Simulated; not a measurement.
# Magnons of CoRh₂O₄

CoRh₂O₄, cubic, space group Fd3̄m (No. 227); a = 8.504 Å. Magnons computed with PBE with a Hubbard term (U − J = 3.5 eV on Co and 2.0 eV on Rh, a chosen value on which the result depends), from exchange couplings between the atomic moments.

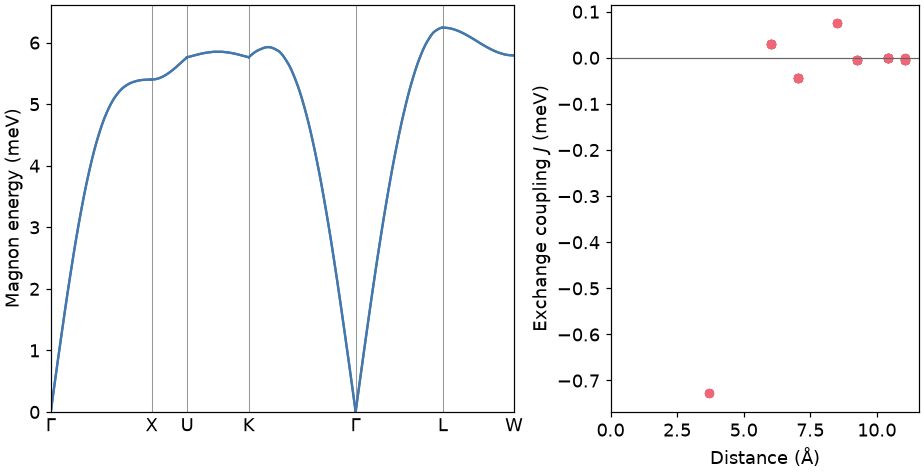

The order computed is antiferromagnetic, with moments of 2.41 μB on Co. Of the magnetic orders that were compared for this material it has the lowest energy; the real crystal may still order differently. Two branches, one for each magnetic atom of the cell and coinciding, reach up to 6.2 meV, at L. From Γ towards X the energy starts out roughly in proportion to the wavevector, as it should in an antiferromagnet. The right-hand panel shows the strongest couplings. The largest, −0.7 meV between Co atoms 3.68 Å apart, favours antiparallel moments. Energies are minus the sum of J e·e′ over all pairs, each counted twice, with unit vectors e. The energy of a magnon is set by couplings divided by the moment that turns. Here that is 3.0 μB an atom, more than the 2.4 μB inside the region counted as the atom: part of the spin density lies outside it. The calculation knows no magnetic anisotropy, which would open a small gap at Γ.

Run time: 9.8 min on 4 threads of Arm Neoverse V1, shared host (SCF, exchange couplings and bands, from a saved state, PBE+U, spin-polarised, CoRh2O4, 14 atoms, k-mesh 6×6×6, cutoff 420 eV). The earlier runs whose files it reads are not counted.
